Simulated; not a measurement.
# C₂H₃AlO₂: single points with varied inputs, part 2 of 2

Gaussian basis; the settings change from run to run. The steps go on from the part before.

## Step 7: r2SCANh/6-31G*

This run has D3(BJ) dispersion.

Input file in.yaml:

```yaml
crystal:
  periodic: [false, false, false]
  atoms:
    - {symbol: O, position_ang: [1.292745, -1.483863, 1.597236]}
    - {symbol: C, position_ang: [0.647011, -0.665784, 1.024665]}
    - {symbol: C, position_ang: [1.043503, 0.457807, 0.133400]}
    - {symbol: Al, position_ang: [-0.738213, -0.228335, -0.314761]}
    - {symbol: O, position_ang: [-1.926843, 0.072678, -1.470447]}
    - {symbol: H, position_ang: [0.513853, 1.358034, 0.510123]}
    - {symbol: H, position_ang: [2.091537, 0.667733, -0.087514]}
    - {symbol: H, position_ang: [-2.831494, -0.235370, -1.448602]}
basis:
  gaussian: {orbitals: "6-31G*"}
hamiltonian: {xc: {name: r2SCANh}, dispersion: d3bj}
```

Command:

```sh
$ dft run in.yaml --threads 2 --pin off --events-out ev --progress --plain --max-ram 4352MiB
```

Standard output, cut to the lines that bear on the results:

```text
Warning: the engine holds no damping parameters fitted to this dispersion correction and functional, so the run takes those fitted to r2scanh beside the three-body term, which d3bj leaves out (hamiltonian.dispersion, under Limitations)
Functional definition: r2SCANh
  name "r2SCANh"
  cite "Bursch, Neugebauer, Ehlert & Grimme, J. Chem. Phys. 156, 134105 (2022) doi:10.1063/5.0086040"
  cite "Furness, Kaplan, Ning, Perdew & Sun, J. Phys. Chem. Lett. 11, 8208 (2020) doi:10.1021/acs.jpclett.0c02405"
  cite "Furness, Kaplan, Ning, Perdew & Sun, J. Phys. Chem. Lett. 11, 9248 (2020) doi:10.1021/acs.jpclett.0c03077"
  parent r2scan
[...]
932 factors; their error is unknown
[...]
mean field -12808.03404169 eV, -470.6865694347 hartree, gradient 7.6e-6 eV, S^2 0.000000; 0 other end points of the search recorded, 0 dependent functions left out
reference -12808.03405300 eV, -470.6865698506 hartree; 22, 22 occupied and 63, 63 virtual orbitals, 932 factors
Total energy: -12808.07382103 eV, -470.6880312985 hartree
```

It took 2.6 s on 2 threads of Arm Neoverse V1, shared host.

## Step 8: HF/cc-pVTZ

Set apart from the defaults: charge -1, multiplicity 2, high accuracy.

in.yaml: that of step 7 with these lines changed.

```diff
@@ -12,3 +12,7 @@
 basis:
-  gaussian: {orbitals: "6-31G*"}
-hamiltonian: {xc: {name: r2SCANh}, dispersion: d3bj}
+  gaussian: {orbitals: cc-pVTZ}
+total_charge: -1
+magnetization: {spin_polarized: true, initial_magnetization: 1}
+hamiltonian: {xc: {name: HF}}
+accuracy: high
+output: {forces: true}
```

Launched as before.

Standard output, cut to the lines that bear on the results:

```text
Functional definition: HF
  name "HF"
  cite "Fock, Z. Phys. 61, 126 (1930) doi:10.1007/BF01340294"
  parent pbe
[...]
3408 factors; integrals over basis functions are off by at most 1.4e-8 eV
[...]
mean field -12766.54540669 eV, -469.1618902205 hartree, gradient 2.4e-8 eV, S^2 0.781646; 1 other end points of the search recorded, 0 dependent functions left out
[...]
reference -12766.54540669 eV, -469.1618902205 hartree; 23, 22 occupied and 173, 174 virtual orbitals, 3408 factors
Total energy: -12766.54540669 eV, -469.1618902205 hartree
Atom 0 at     1.292745    -1.483863     1.597236 Å, force     0.896680    -0.494623     0.233257 eV/Å
Atom 1 at     0.647011    -0.665784     1.024665 Å, force    -0.932683     1.412692     0.680159 eV/Å
Atom 2 at     1.043503     0.457807     0.133400 Å, force     1.039927     0.423342     0.053555 eV/Å
Atom 3 at    -0.738213    -0.228335    -0.314761 Å, force    -0.743275    -2.769290    -0.182888 eV/Å
Atom 4 at    -1.926843     0.072678    -1.470447 Å, force    -1.602354     1.362629    -0.904727 eV/Å
Atom 5 at     0.513853     1.358034     0.510123 Å, force     0.290286    -0.177480     0.232393 eV/Å
Atom 6 at     2.091537     0.667733    -0.087514 Å, force    -0.182023     0.090491    -0.310578 eV/Å
Atom 7 at    -2.831494    -0.235370    -1.448602 Å, force     1.233444     0.152240     0.198829 eV/Å
Dipole moment:    -0.222994     0.801866    -0.162872 e Å
```

Wall time 46 s (2 threads of Arm Neoverse V1, shared host); peak memory 1 GiB.

Largest force 2.873 eV/Å, ⟨S²⟩ 0.782.

## Step 9: BLYP/cc-pVDZ

Set apart from the defaults: atoms shaken by 0.03 Å, D4 dispersion.

Input file in.yaml:

```yaml
crystal:
  periodic: [false, false, false]
  atoms:
    - {symbol: O, position_ang: [1.261900, -1.474134, 1.583013]}
    - {symbol: C, position_ang: [0.624428, -0.639984, 1.014495]}
    - {symbol: C, position_ang: [1.066639, 0.484486, 0.153064]}
    - {symbol: Al, position_ang: [-0.825185, -0.253878, -0.291631]}
    - {symbol: O, position_ang: [-1.970974, 0.071241, -1.467328]}
    - {symbol: H, position_ang: [0.492137, 1.364264, 0.527700]}
    - {symbol: H, position_ang: [2.053867, 0.671393, -0.040869]}
    - {symbol: H, position_ang: [-2.825365, -0.287050, -1.464635]}
basis:
  gaussian: {orbitals: cc-pVDZ}
hamiltonian: {xc: {name: BLYP}, dispersion: d4}
output: {forces: true}
```

Launched as before.

Standard output, cut to the lines that bear on the results:

```text
Functional definition: BLYP
  name "BLYP"
  cite "Becke, Phys. Rev. A 38, 3098 (1988) doi:10.1103/PhysRevA.38.3098"
  cite "Lee, Yang & Parr, Phys. Rev. B 37, 785 (1988) doi:10.1103/PhysRevB.37.785"
[...]
1057 factors; their error is unknown
[...]
mean field -12811.74370561 eV, -470.8228970693 hartree, gradient 2.4e-5 eV, S^2 0.000000; 0 other end points of the search recorded, 0 dependent functions left out
[...]
reference -12811.74401052 eV, -470.8229082745 hartree; 22, 22 occupied and 67, 67 virtual orbitals, 1057 factors
Total energy: -12812.05648393 eV, -470.8343914607 hartree
Atom 0 at     1.261900    -1.474134     1.583013 Å, force     0.708420    -1.305459     0.755418 eV/Å
Atom 1 at     0.624428    -0.639984     1.014495 Å, force     0.069908     0.733797    -0.068318 eV/Å
Atom 2 at     1.066639     0.484486     0.153064 Å, force    -3.860188    -0.628538     0.374544 eV/Å
Atom 3 at    -0.825185    -0.253878    -0.291631 Å, force     1.131063    -0.115596     1.002827 eV/Å
Atom 4 at    -1.970974     0.071241    -1.467328 Å, force     1.289591     1.355433    -1.318102 eV/Å
Atom 5 at     0.492137     1.364264     0.527700 Å, force    -0.007836     0.342671    -0.128827 eV/Å
Atom 6 at     2.053867     0.671393    -0.040869 Å, force     3.299263     0.613169    -0.547048 eV/Å
Atom 7 at    -2.825365    -0.287050    -1.464635 Å, force    -2.630220    -0.995478    -0.070493 eV/Å
Dipole moment:    -0.452125     0.183430    -0.250506 e Å
```

Wall time 1.4 s (2 threads of Arm Neoverse V1, shared host).

Largest force 3.929 eV/Å, dipole 2.63 D.

## Step 10: CAM-B3LYP/ANO-RCC-VTZP

Set apart from the defaults: charge +1, multiplicity 2, high accuracy.

Input file in.yaml:

```yaml
crystal:
  periodic: [false, false, false]
  atoms:
    - {symbol: O, position_ang: [1.292745, -1.483863, 1.597236]}
    - {symbol: C, position_ang: [0.647011, -0.665784, 1.024665]}
    - {symbol: C, position_ang: [1.043503, 0.457807, 0.133400]}
    - {symbol: Al, position_ang: [-0.738213, -0.228335, -0.314761]}
    - {symbol: O, position_ang: [-1.926843, 0.072678, -1.470447]}
    - {symbol: H, position_ang: [0.513853, 1.358034, 0.510123]}
    - {symbol: H, position_ang: [2.091537, 0.667733, -0.087514]}
    - {symbol: H, position_ang: [-2.831494, -0.235370, -1.448602]}
basis:
  gaussian: {orbitals: ANO-RCC-VTZP}
total_charge: 1
magnetization: {spin_polarized: true, initial_magnetization: 1}
hamiltonian: {xc: {name: CAM-B3LYP}}
accuracy: high
output: {forces: true}
```

The command is unchanged.

Standard output, cut to the lines that bear on the results:

```text
Functional definition: CAM-B3LYP
  name "CAM-B3LYP"
  cite "Yanai, Tew & Handy, Chem. Phys. Lett. 393, 51 (2004) doi:10.1016/j.cplett.2004.06.011"
  cite "Iikura, Tsuneda, Yanai & Hirao, J. Chem. Phys. 115, 3540 (2001) doi:10.1063/1.1383587"
  cite "Becke, Phys. Rev. A 38, 3098 (1988) doi:10.1103/PhysRevA.38.3098"
  cite "Lee, Yang & Parr, Phys. Rev. B 37, 785 (1988) doi:10.1103/PhysRevB.37.785"
  cite "Vosko, Wilk & Nusair, Can. J. Phys. 58, 1200 (1980) doi:10.1139/p80-159"
[...]
  # Exact exchange under (alpha + beta erf(omega r))/r, Becke's under what is left of 1/r.
[...]
3684 factors; integrals over basis functions are off by at most 3.6e-9 eV
643 factors; integrals over basis functions are off by at most 1.6e-9 eV
[...]
mean field -12821.57703724 eV, -471.1842653415 hartree, gradient 1.7e-8 eV, S^2 0.758368; 0 other end points of the search recorded, 0 dependent functions left out
[...]
reference -12821.57706135 eV, -471.1842662276 hartree; 22, 21 occupied and 174, 175 virtual orbitals, 3684 factors
Total energy: -12821.57706135 eV, -471.1842662276 hartree
Relativity: scalar
Atom 0 at     1.292745    -1.483863     1.597236 Å, force    -1.676763     0.848458    -0.962432 eV/Å
Atom 1 at     0.647011    -0.665784     1.024665 Å, force     3.329931    -0.608365     1.659045 eV/Å
Atom 2 at     1.043503     0.457807     0.133400 Å, force    -1.412413    -0.189717     0.610013 eV/Å
Atom 3 at    -0.738213    -0.228335    -0.314761 Å, force    -0.550564     0.929235    -2.288927 eV/Å
Atom 4 at    -1.926843     0.072678    -1.470447 Å, force     0.861856    -0.471072     1.329330 eV/Å
Atom 5 at     0.513853     1.358034     0.510123 Å, force     0.044334    -0.091341    -0.108603 eV/Å
Atom 6 at     2.091537     0.667733    -0.087514 Å, force    -0.234443    -0.418371    -0.039510 eV/Å
Atom 7 at    -2.831494    -0.235370    -1.448602 Å, force    -0.361938     0.001173    -0.198916 eV/Å
Dipole moment:    -0.371761     0.155800     0.049522 e Å
```

Run time: 4.9 min. Hardware: 2 threads of Arm Neoverse V1, shared host; peak memory 1.8 GiB.

Largest force 3.770 eV/Å, ⟨S²⟩ 0.758.

## Step 11: All runs side by side

```csv
level,charge,multiplicity,geometry,functions,energy (eV),time
wB97/cc-pVDZ,0,1,shaken,89,-12811.330,14 s
PBEsol/cc-pVDZ,0,1,shaken,89,-12766.967,4.8 s
B97/def2-SVP,1,2,shaken,89,-12792.696,9 s
PBE0/aug-cc-pVTZ,0,1,relaxed,303,-12806.092,9.5 s
wB97/def2-TZVPD,0,3,relaxed,224,-12812.129,82 s
r2SCANh/6-31G*,0,1,relaxed,85,-12808.074,2.6 s
HF/cc-pVTZ,-1,2,relaxed,196,-12766.545,46 s
BLYP/cc-pVDZ,0,1,shaken,89,-12812.056,1.4 s
CAM-B3LYP/ANO-RCC-VTZP,1,2,relaxed,196,-12821.577,4.9 min
```

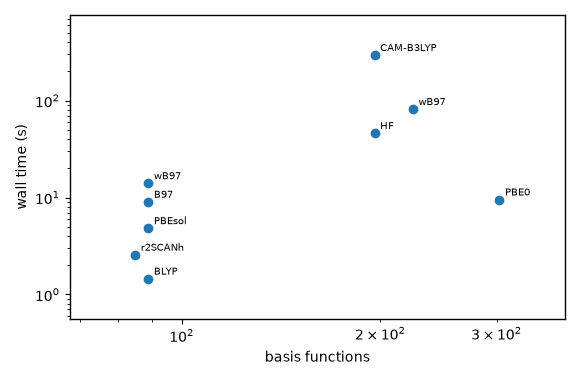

Wall time against the number of basis functions (shared host).

## Step 12: Outcome

The summary covers parts 1 to 2.

| quantity | value |
| --- | --- |
| runs | 9 |
| quickest | BLYP/cc-pVDZ, 1.4 s |
| slowest | CAM-B3LYP/ANO-RCC-VTZP, 4.9 min |
| spread of total energies, same state and geometry | 2.0 eV |

In words: CAM-B3LYP/ANO-RCC-VTZP took 203 times as long as BLYP/cc-pVDZ. The jobs differ in tasks and options as well as level. The totals spread over 2 eV; they can't be compared across methods or bases. At the PBE0-D4/def2-TZVP geometry and in the same state, runs without warnings or point charges leave forces up to 0.24 eV/Å (PBE0/aug-cc-pVTZ), against 3.9 eV/Å where the atoms were moved.
